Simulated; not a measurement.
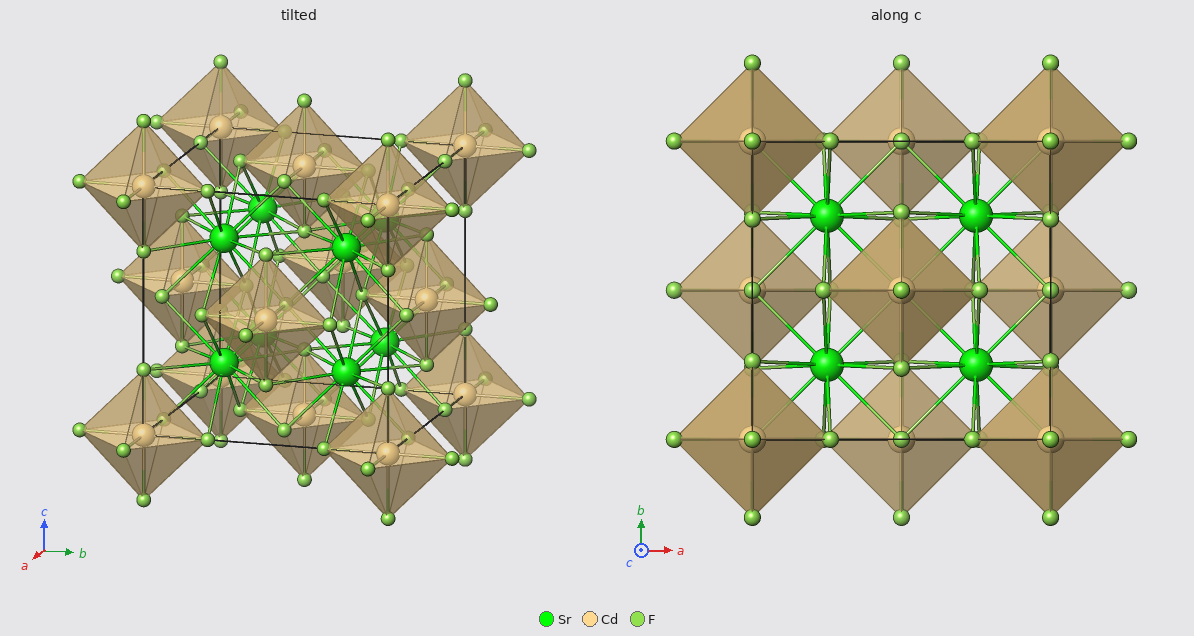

Structure drawing (polyhedral), viewed slightly off an axis and along the c axis. Thin lines show the conventional unit cell, with boundary atoms drawn in all their periodic places. A few atoms beyond the faces are included. Cell: a = 8.22 Å, b = 8.22 Å, c = 8.22 Å, α = 90.00°, β = 90.00°, γ = 90.00°.

The model was built from a structure type filled with these elements by a generator (whether the compound takes this form wasn't checked). Earlier steps of the study may have refined or changed the cell and positions. A calculation with the program used it as input.

Q: Notes on the structure:

A: Formula: Sr2CdF6. Its lattice is face-centred cubic, its space group Fm-3m (No. 225). With Z = 4, the cell contains 8 Sr, 4 Cd, 24 F. The polyhedra are CdF6 octahedra; they share no atoms with one another. The Sr atoms are each bonded to twelve F in a cuboctahedral arrangement at about 2.9 Å. Cd is coordinated by six F in an octahedral arrangement at about 2.2 Å. Each F is bonded to four Sr and one Cd in a distorted square pyramidal arrangement (about 2.9 Å to Sr, 2.2 Å to Cd). With all bonds counted the structure is a three-dimensional framework. Leaving out the bonds to Sr, what remains is separate CdF6 groups.

Method used: DFT PBE, scalar-relativistic, plane waves, PAW. It ran with plane waves up to 420 eV, k-points about 0.22 Å⁻¹ apart, Gaussian smearing of 0.02 eV, no spin polarisation.

Q: Does it come out as a metal, or with a gap?

A: An insulator at this level, with a gap of 3.81 eV, direct.

Q: Give the Bader charge of each element.

A: Sr +1.73 e; Cd +1.31 e; F -0.79 e.

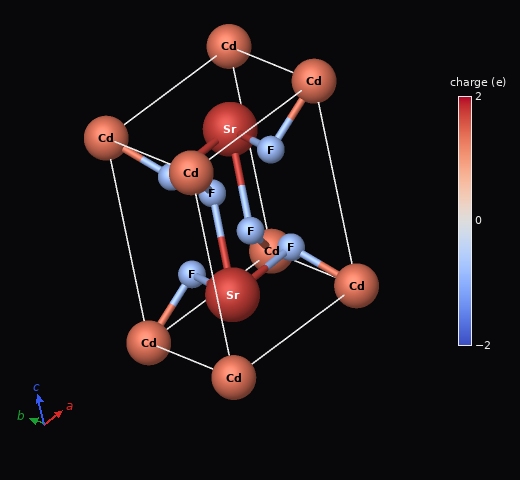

The atoms coloured by those charges. The run's cell of 9 atoms is drawn, so axes and origin can differ from the first picture.

Q: Is this an equilibrium geometry for the method given?

A: Yes. All forces vanish to within 0.01 eV/Å. The pressure is 0.0 GPa, close to zero.

Run time: the PBE single point behind this (9 atoms in its input) needed 69 s on one thread of Arm Neoverse V2, with a peak memory of 0.62 GiB. Launch command: `dft run input.yaml --threads 1 --pin off --max-ram 2048MiB --backend cpu --events-out ev --progress --plain --runs-dir out`. The host was shared with other jobs. The program was a development build.
